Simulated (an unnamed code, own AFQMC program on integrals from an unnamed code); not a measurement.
# WB (quartet): quantum Monte Carlo beside coupled cluster at distance W1–B2 = 2.656 Å, def2-SVP

Aim: compute WB (quartet) with auxiliary-field quantum Monte Carlo on the same integrals as coupled cluster, and set the energies side by side.

Program: unnamed code, Gaussian basis, and an in-house AFQMC program on its integrals; all values are calculated. Level of theory: def2-SVP, frozen cores. These are calculated values, not measurements.

The runs, in order: PBE (unrestricted); r2SCAN (unrestricted); PBE0 (unrestricted); B3LYP (unrestricted); wB97M-V (unrestricted); B2PLYP (unrestricted); CCSD(T) on ROHF; CCSDT(Q) on ROHF; Phaseless AFQMC, CISD trial on ROHF; Phaseless AFQMC, single-determinant trial on ROHF; CCSD(T) on UHF; CCSDT(Q) on UHF; Phaseless AFQMC, CISD trial on UHF; Phaseless AFQMC, single-determinant trial on UHF.

1 further run of the same task is left out (it didn't finish).

## (1) The geometry

The geometry derives from a PBE0/def2-TZVP stationary point (not a proven minimum). One bond is set to the value named and the two fragments are kept rigid. No spin-orbit coupling is included. Elements past krypton take def2 core potentials.

2 atoms, charge 0, spin multiplicity 4.

Atoms are counted from 1 here; the program's logs count them from 0.

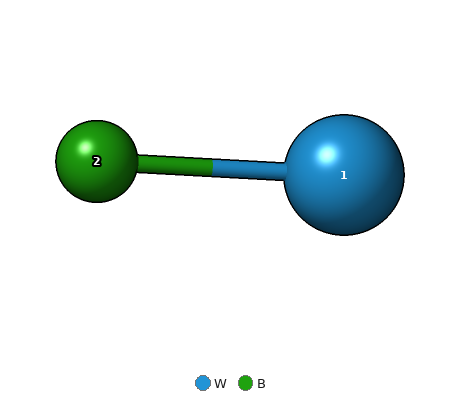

The geometry (tungsten blue, boron green); atoms are numbered from 1 in the order of the file.

Geometry (Å):

```xyz
2
BW
W     0.0000    0.0000    0.0000
B     0.0000    0.0000    2.6560
```

## (2) PBE (unrestricted)

in.yaml

```yaml
crystal:
  periodic: [false, false, false]
  atoms:
    - {symbol: W, position_ang: [0.000000, 0.000000, 0.000000]}
    - {symbol: B, position_ang: [0.000000, 0.000000, 2.656000]}
basis:
  gaussian: {orbitals: def2-SVP}
magnetization: {spin_polarized: true, initial_magnetization: 3}
hamiltonian: {xc: {name: PBE}}
output: {orbitals: {seedname: orbitals}}
```

Started as:

```sh
dft run in.yaml --threads 1 --pin off --events-out ev --progress --plain --max-ram 1382MiB
```

Standard output:

```text
Functional definition: PBE
  name "PBE"
  cite "Perdew, Burke & Ernzerhof, Phys. Rev. Lett. 77, 3865 (1996) doi:10.1103/PhysRevLett.77.3865"
  parent pbe
  parameter kappa = 0.804
  parameter beta = 0.06672455060314922
  exchange = pbe_x(kappa = kappa, mu = beta*pi^2/3)
  correlation = pbe_c(beta = beta)
461 factors; their error is unknown
mean field evaluation 1: about -2490.3470 eV, gradient 1.2e1 eV
mean field evaluation 2: about -2480.3000 eV, gradient 2.8e1 eV
mean field evaluation 4: about -2480.1635 eV, gradient 4.1e1 eV
mean field evaluation 8: about -2491.8973 eV, gradient 6.4e0 eV
mean field evaluation 16: about -2492.4491 eV, gradient 2.7e-2 eV
mean field evaluation 32: about -2492.4774 eV, gradient 1.7e-5 eV
mean field evaluation 64: about -2492.4746 eV, gradient 1.2e-2 eV
mean field evaluation 96: about -2484.5070 eV, gradient 3.4e1 eV
mean field evaluation 128: about -2489.0925 eV, gradient 1.7e1 eV
mean field evaluation 160: about -2490.3470 eV, gradient 1.2e1 eV
mean field evaluation 192: about -2491.9060 eV, gradient 9.7e-2 eV
mean field evaluation 224: about -2492.4281 eV, gradient 1.8e-3 eV
mean field evaluation 256: about -2492.0079 eV, gradient 9.2e-1 eV
mean field evaluation 288: about -2491.9251 eV, gradient 3.5e-1 eV
mean field evaluation 320: about -2491.8136 eV, gradient 3.6e0 eV
mean field evaluation 352: about -2492.4698 eV, gradient 3.4e-1 eV
mean field evaluation 384: about -2491.6822 eV, gradient 2.3e0 eV
mean field evaluation 416: about -2492.4353 eV, gradient 3.8e-2 eV
mean field -2492.47739373 eV, -91.5968547576 hartree, gradient 2.3e-6 eV, S^2 4.738180; 28 other end points of the search recorded, 0 dependent functions left out
reference -2492.47742317 eV, -91.5968558395 hartree; 11, 8 occupied and 35, 38 virtual orbitals, 461 factors
Total energy: -2492.47742317 eV, -91.5968558395 hartree
```

Run time: 24 s. Hardware: 1 thread of Intel Xeon Platinum 8488C (Sapphire Rapids), shared host.

From the report: ⟨S²⟩ of the determinant 4.738 (pure quartet: 3.75). The determinant is far from a pure spin state, so its energy mixes those of several spin states (harmless only where they are near-degenerate, as at dissociation).

## (3) r2SCAN (unrestricted)

Edit in.yaml of step 2 so:

```diff
@@ -8,3 +8,2 @@
 magnetization: {spin_polarized: true, initial_magnetization: 3}
-hamiltonian: {xc: {name: PBE}}
-output: {orbitals: {seedname: orbitals}}
+hamiltonian: {xc: {name: r2SCAN}}
```

Same command.

Standard output, shortened:

```text
Functional definition: r2SCAN
  name "r2SCAN"
  cite "Furness, Kaplan, Ning, Perdew & Sun, J. Phys. Chem. Lett. 11, 8208 (2020) doi:10.1021/acs.jpclett.0c02405"
  cite "Furness, Kaplan, Ning, Perdew & Sun, J. Phys. Chem. Lett. 11, 9248 (2020) doi:10.1021/acs.jpclett.0c03077"
  parent r2scan
[...]
461 factors; their error is unknown
[...]
mean field -2493.24309430 eV, -91.6249937347 hartree, gradient 1.1e-5 eV, S^2 5.407624; 19 other end points of the search recorded, 0 dependent functions left out
reference -2493.24311214 eV, -91.6249943902 hartree; 11, 8 occupied and 35, 38 virtual orbitals, 461 factors
Total energy: -2493.24311214 eV, -91.6249943902 hartree
```

Run time: 35 s. Hardware: 1 thread of Intel Xeon Platinum 8488C (Sapphire Rapids), shared host.

From the report: ⟨S²⟩ of the determinant 5.408 (pure quartet: 3.75). The determinant is far from a pure spin state, so its energy mixes those of several spin states (harmless only where they are near-degenerate, as at dissociation).

## (4) PBE0 (unrestricted)

Edit in.yaml of step 3 so:

```diff
@@ -8,2 +8,3 @@
 magnetization: {spin_polarized: true, initial_magnetization: 3}
-hamiltonian: {xc: {name: r2SCAN}}
+hamiltonian: {xc: {name: PBE0}}
+output: {orbitals: {seedname: orbitals}}
```

Launched as before.

Standard output, shortened:

```text
Functional definition: PBE0
  name "PBE0"
  cite "Adamo & Barone, J. Chem. Phys. 110, 6158 (1999) doi:10.1063/1.478522"
  cite "Perdew, Burke & Ernzerhof, Phys. Rev. Lett. 77, 3865 (1996) doi:10.1103/PhysRevLett.77.3865"
  parent pbe
[...]
461 factors; integrals over basis functions are off by at most 1.2e-3 eV
[...]
mean field -2491.25994970 eV, -91.5521145149 hartree, gradient 4.7e-6 eV, S^2 5.357333; 19 other end points of the search recorded, 0 dependent functions left out
reference -2491.25997379 eV, -91.5521154002 hartree; 11, 8 occupied and 35, 38 virtual orbitals, 461 factors
Total energy: -2491.25997379 eV, -91.5521154002 hartree
```

Wall time 17 s (1 thread of Intel Xeon Platinum 8488C (Sapphire Rapids), shared host).

From the report: ⟨S²⟩ of the determinant 5.357 (pure quartet: 3.75). The determinant is far from a pure spin state, so its energy mixes those of several spin states (harmless only where they are near-degenerate, as at dissociation).

## (5) B3LYP (unrestricted)

Edit in.yaml of step 4 so:

```diff
@@ -8,3 +8,2 @@
 magnetization: {spin_polarized: true, initial_magnetization: 3}
-hamiltonian: {xc: {name: PBE0}}
-output: {orbitals: {seedname: orbitals}}
+hamiltonian: {xc: {name: B3LYP}}
```

Same command.

Standard output, shortened:

```text
Functional definition: B3LYP
  name "B3LYP"
  cite "Stephens, Devlin, Chabalowski & Frisch, J. Phys. Chem. 98, 11623 (1994) doi:10.1021/j100096a001"
  cite "Becke, Phys. Rev. A 38, 3098 (1988) doi:10.1103/PhysRevA.38.3098"
  cite "Lee, Yang & Parr, Phys. Rev. B 37, 785 (1988) doi:10.1103/PhysRevB.37.785"
  cite "Vosko, Wilk & Nusair, Can. J. Phys. 58, 1200 (1980) doi:10.1139/p80-159"
[...]
461 factors; integrals over basis functions are off by at most 1.2e-3 eV
[...]
mean field -2493.25637412 eV, -91.6254817590 hartree, gradient 8.7e-6 eV, S^2 4.742523; 22 other end points of the search recorded, 0 dependent functions left out
reference -2493.25655174 eV, -91.6254882864 hartree; 11, 8 occupied and 35, 38 virtual orbitals, 461 factors
Total energy: -2493.25655174 eV, -91.6254882864 hartree
```

Run time: 32 s. Hardware: 1 thread of Intel Xeon Platinum 8488C (Sapphire Rapids), shared host.

From the report: ⟨S²⟩ of the determinant 4.743 (pure quartet: 3.75). The determinant is far from a pure spin state, so its energy mixes those of several spin states (harmless only where they are near-degenerate, as at dissociation).

## (6) wB97M-V (unrestricted)

Edit in.yaml of step 5 so:

```diff
@@ -8,2 +8,3 @@
 magnetization: {spin_polarized: true, initial_magnetization: 3}
-hamiltonian: {xc: {name: B3LYP}}
+hamiltonian: {xc: {name: wB97M-V}}
+output: {orbitals: {seedname: orbitals}}
```

Same command.

Standard output, shortened:

```text
Functional definition: wB97M-V
  name "wB97M-V"
  cite "Mardirossian & Head-Gordon, J. Chem. Phys. 144, 214110 (2016) doi:10.1063/1.4952647"
  cite "Becke, J. Chem. Phys. 107, 8554 (1997) doi:10.1063/1.475007"
  cite "Vydrov & Van Voorhis, J. Chem. Phys. 133, 244103 (2010) doi:10.1063/1.3521275"
  # Of w^i u^j: cxij and so on, Table III.
[...]
  gx(w, u) = 1 - cx + cx01*u + cx10*w
  gss(w, u) = css00 + css04*u^4 + css10*w + css20*w^2 + css43*w^4*u^3
  gos(w, u) = cos00 + cos10*w + (cos20 + cos21*u)*w^2 + (cos60 + cos61*u)*w^6
[...]
      + integral(e_c_pw_mod_opposite_spin*gos(b97_w_opposite, b97_u_opposite)) + vv10(b, c)
461 factors; integrals over basis functions are off by at most 1.2e-3 eV
123 factors; integrals over basis functions are off by at most 7.7e-4 eV
[...]
mean field -2489.41549002 eV, -91.4843318719 hartree, gradient 6.5e-6 eV, S^2 5.248694; 10 other end points of the search recorded, 0 dependent functions left out
reference -2489.41552490 eV, -91.4843331537 hartree; 11, 8 occupied and 35, 38 virtual orbitals, 461 factors
Total energy: -2489.41552490 eV, -91.4843331537 hartree
```

Run time: 50 s. Hardware: 1 thread of Intel Xeon Platinum 8488C (Sapphire Rapids), shared host; peak memory 0.25 GiB.

From the report: ⟨S²⟩ of the determinant 5.249 (pure quartet: 3.75). The determinant is far from a pure spin state, so its energy mixes those of several spin states (harmless only where they are near-degenerate, as at dissociation).

## (7) B2PLYP (unrestricted)

Edit in.yaml of step 6 so:

```diff
@@ -8,3 +8,3 @@
 magnetization: {spin_polarized: true, initial_magnetization: 3}
-hamiltonian: {xc: {name: wB97M-V}}
-output: {orbitals: {seedname: orbitals}}
+hamiltonian: {xc: {name: B2PLYP}}
+correlation: {electrons: outside_noble_gas}
```

Same command.

Standard output, shortened:

```text
Functional definition: B2PLYP
  name "B2PLYP"
  cite "Grimme, J. Chem. Phys. 124, 034108 (2006) doi:10.1063/1.2148954"
  cite "Becke, Phys. Rev. A 38, 3098 (1988) doi:10.1103/PhysRevA.38.3098"
  cite "Lee, Yang & Parr, Phys. Rev. B 37, 785 (1988) doi:10.1103/PhysRevB.37.785"
[...]
461 factors; integrals over basis functions are off by at most 1.2e-3 eV
[...]
mean field -2484.80215800 eV, -91.3147950472 hartree, gradient 2.7e-6 eV, S^2 5.440328; 14 other end points of the search recorded, 0 dependent functions left out
5 core orbitals not correlated: weight in the atoms' cores, before any rotation towards them, 1.000 or more for the frozen orbitals, at most 0.000 for the correlated occupied ones
reference -2484.80227247 eV, -91.3147992537 hartree; 6, 3 occupied and 35, 38 virtual orbitals, 461 factors
second order -4.03387803 eV of doubles, -0.00000000 eV of singles
Total energy: -2485.89141954 eV, -91.3548246703 hartree
```

It took 19 s on 1 thread of Intel Xeon Platinum 8488C (Sapphire Rapids), shared host.

From the report: ⟨S²⟩ of the determinant 5.440 (pure quartet: 3.75). The determinant is far from a pure spin state, so its energy mixes those of several spin states (harmless only where they are near-degenerate, as at dissociation).

## (8) CCSD(T) on ROHF

in.yaml

```yaml
crystal:
  periodic: [false, false, false]
  atoms:
    - {symbol: W, position_ang: [0.000000, 0.000000, 0.000000]}
    - {symbol: B, position_ang: [0.000000, 0.000000, 2.656000]}
basis:
  gaussian: {orbitals: def2-SVP}
magnetization: {spin_polarized: false, initial_magnetization: 3}
correlation: {method: ccsd_t, electrons: outside_noble_gas, hamiltonian_folder: ham}
```

Launched as before.

Standard output, shortened:

```text
Functional definition: HF
  name "HF"
  cite "Fock, Z. Phys. 61, 126 (1930) doi:10.1007/BF01340294"
  parent pbe
[...]
461 factors; integrals over basis functions are off by at most 1.2e-3 eV
[...]
mean field -2469.88923542 eV, -90.7667552506 hartree, gradient 2.4e-6 eV, S^2 3.750000; 38 other end points of the search recorded, 0 dependent functions left out
[...]
determinant -2469.88923542 eV, -90.7667552506 hartree, with singles and doubles -2475.36671013 eV, -90.9680487336 hartree
determinant -2469.69779702 eV, -90.7597200192 hartree, with singles and doubles -2475.10395801 eV, -90.9583927712 hartree
determinant -2469.41849239 eV, -90.7494557635 hartree, with singles and doubles -2475.01703194 eV, -90.9551982969 hartree
determinant -2469.23022507 eV, -90.7425370671 hartree, with singles and doubles -2474.88998637 eV, -90.9505294585 hartree
[...]
determinant -2469.11914913 eV, -90.7384551013 hartree, with singles and doubles -2474.97636645 eV, -90.9537038678 hartree
determinant -2468.68583373 eV, -90.7225310543 hartree, with singles and doubles -2475.48421691 eV, -90.9723670280 hartree
[...]
unrestricted determinant -2472.26966260 eV, -90.8542343360 hartree, S^2 5.6394
5 core orbitals not correlated: weight in the atoms' cores, before any rotation towards them, 1.000 or more for the frozen orbitals, at most 0.000 for the correlated occupied ones
reference -2468.68583373 eV, -90.7225310543 hartree; 6, 3 occupied and 35, 38 virtual orbitals, 461 factors
second order -4.86029215 eV of doubles, -0.05307720 eV of singles
cycle   1  -6.79838531 eV  change   -2.1e-6 eV  update   5.2e-6
perturbative correction -0.58926742 eV, -0.0216551783 hartree
WARN: the results are in doubt because among natural orbitals the method converges to other amplitudes
Total energy: -2476.07348646 eV, -90.9940222845 hartree
In doubt: among natural orbitals the method converges to other amplitudes
```

Run time: 30 s. Hardware: 1 thread of Intel Xeon Platinum 8488C (Sapphire Rapids), shared host.

From the report: correlation -7.3877 eV; T1 0.384; largest double amplitude 0.14. Mind the lines of doubt at the end of the log.

This run also writes the integrals to the folder ham.

## (9) CCSDT(Q) on ROHF

Edit in.yaml of step 8 so:

```diff
@@ -8,2 +8,2 @@
 magnetization: {spin_polarized: false, initial_magnetization: 3}
-correlation: {method: ccsd_t, electrons: outside_noble_gas, hamiltonian_folder: ham}
+correlation: {method: ccsdt_q, electrons: outside_noble_gas}
```

Same command.

Standard output, shortened:

```text
Functional definition: HF
  name "HF"
  cite "Fock, Z. Phys. 61, 126 (1930) doi:10.1007/BF01340294"
  parent pbe
[...]
837 factors; integrals over basis functions are off by at most 2.0e-7 eV
[...]
mean field -2469.88924816 eV, -90.7667557189 hartree, gradient 2.4e-6 eV, S^2 3.750000; 37 other end points of the search recorded, 0 dependent functions left out
[...]
determinant -2469.88924816 eV, -90.7667557189 hartree, with singles and doubles -2475.36673166 eV, -90.9680495248 hartree
determinant -2469.69780850 eV, -90.7597204411 hartree, with singles and doubles -2475.10398297 eV, -90.9583936883 hartree
determinant -2469.41850514 eV, -90.7494562318 hartree, with singles and doubles -2475.01704874 eV, -90.9551989144 hartree
determinant -2469.23023992 eV, -90.7425376127 hartree, with singles and doubles -2474.89000604 eV, -90.9505301812 hartree
[...]
determinant -2469.11916254 eV, -90.7384555942 hartree, with singles and doubles -2474.97638097 eV, -90.9537044014 hartree
determinant -2468.68584516 eV, -90.7225314741 hartree, with singles and doubles -2475.48422287 eV, -90.9723672472 hartree
[...]
unrestricted determinant -2472.26967583 eV, -90.8542348221 hartree, S^2 5.6394
5 core orbitals not correlated: weight in the atoms' cores, before any rotation towards them, 1.000 or more for the frozen orbitals, at most 0.000 for the correlated occupied ones
reference -2468.68584516 eV, -90.7225314741 hartree; 6, 3 occupied and 35, 38 virtual orbitals, 837 factors
second order -4.86032684 eV of doubles, -0.05307649 eV of singles
cycle   1  -5.09010182 eV  change   -1.7e-1 eV  update   2.3e-1
[...]
cycle 107  -6.96556242 eV  change   -1.7e-7 eV  update   6.2e-7
perturbative correction -0.32200245 eV, -0.0118333717 hartree
WARN: the results are in doubt because among natural orbitals the method converges to other amplitudes
Total energy: -2475.97341003 eV, -90.9903445435 hartree
In doubt: among natural orbitals the method converges to other amplitudes
```

Wall time 2.8 min (1 thread of Intel Xeon Platinum 8488C (Sapphire Rapids), shared host); peak memory 0.5 GiB.

From the report: correlation -7.2876 eV; T1 0.373; largest double amplitude 0.25. Mind the lines of doubt at the end of the log.

## (10) Phaseless AFQMC, CISD trial on ROHF

It reads the integrals that the CCSD(T) run on this determinant wrote.

Started as:

```sh
afqmc ham --method phaseless --trial cisd --walkers 60 --populations 1 --least-time 40 --time-step 0.005 --steps-per-block 50 --equilibration-blocks 40 --max-blocks 300 --target-error 0.00072 --factor-cut 1e-05 --start spin_pure --seed 1988 --release-times 0.24,0.6,1.2,2,3,4.2 --release-step 0.04 --release-every 4 --taylor-order 6
```

Standard output:

```text
orbitals 41  electrons 6 3  factors 325 of 461
reference energy -90.72253105 Eh
CCSD correlation -0.24983632 Eh in 41 cycles, weight of the determinant in the CISD state 0.1609
energy of the start -90.972363 Eh
 block  time / (1/Eh)  mean weight  energy / Eh
     1     0.250  0.9988  -90.966719
     2     0.500  1.0003  -90.965149
     3     0.750  0.9997  -90.965698
     4     1.000  1.0004  -90.965642
     5     1.250  0.9998  -90.968689
     6     1.500  0.9994  -90.972792
     7     1.750  1.0001  -90.979233
     8     2.000  1.0011  -90.979356
     9     2.250  0.9982  -90.987683
    10     2.500  0.9993  -90.997305
    17     4.250  1.0014  -90.975788
    25     6.250  0.9995  -90.974525
    33     8.250  1.0000  -90.973472
    41    10.250  0.9976  -90.976792
    49    12.250  0.9997  -90.997584
    57    14.250  1.0003  -90.976254
    65    16.250  0.9930  -90.969020
    73    18.250  1.0008  -90.975849
    81    20.250  0.9984  -90.956769
    89    22.250  0.9991  -90.986878
    97    24.250  1.0006  -90.974375
   105    26.250  0.9935  -90.956319
   113    28.250  1.0021  -90.970466
   121    30.250  1.0019  -90.962918
   129    32.250  1.0026  -90.960182
   137    34.250  1.0022  -91.018195
   145    36.250  0.9865  -90.949285
   153    38.250  0.9990  -90.970562
   161    40.250  0.9994  -90.984002
   169    42.250  0.9986  -90.966087
   177    44.250  1.0027  -90.997716
   185    46.250  1.0026  -90.964281
   193    48.250  1.0005  -90.952154
   201    50.250  1.0014  -90.936652
   209    52.250  1.0012  -90.965834
   217    54.250  1.0013  -90.961243
   225    56.250  0.9979  -90.935004
   233    58.250  0.9987  -90.952704
   241    60.250  1.0007  -90.952236
   249    62.250  1.0003  -90.984297
   257    64.250  0.9997  -90.962986
   265    66.250  1.0016  -91.014949
   273    68.250  1.0021  -90.973231
   281    70.250  0.9995  -90.943164
   289    72.250  1.0015  -90.962605
   297    74.250  0.9974  -90.952520
   305    76.250  0.9980  -90.969722
   313    78.250  0.9997  -90.984579
   321    80.250  0.9928  -90.955991
   329    82.250  1.0012  -90.958005
   337    84.250  0.9996  -90.970185
blocks merged  error / Eh  count
     1  0.001096  300
     2  0.001324  150
     4  0.001575  75
     8  0.001833  37
    16  0.001904  18
    32  0.002170  9
released: time / (1/Eh)  energy / Eh  error  mean overlap
  0.24  -90.970803  0.002884  0.9989
  0.60  -90.977805  0.002446  0.9887
  1.20  -90.988278  0.004779  0.9895
  2.00  -90.980177  0.006391  1.0026
  3.00  -90.974813  0.010710  0.9942
  4.20  -90.971526  0.016943  0.9751
energy -90.967314 +/- 0.001904 Eh
```

Hardware: 1 thread of Intel Xeon Platinum 8488C (Sapphire Rapids), shared host.

Energy -2475.3467 ± 0.0518 eV. Caveats: constraint bias not in the error; error above the target; other amplitudes.

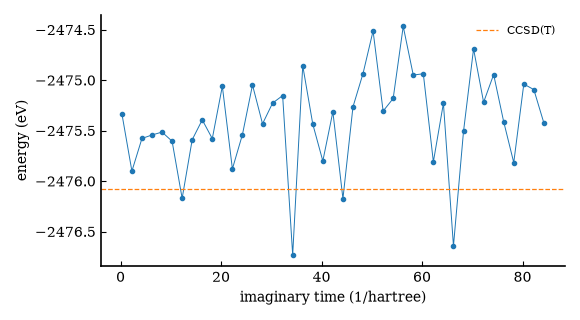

Block energies along the walk.

(Continued in part 2 of 2.)
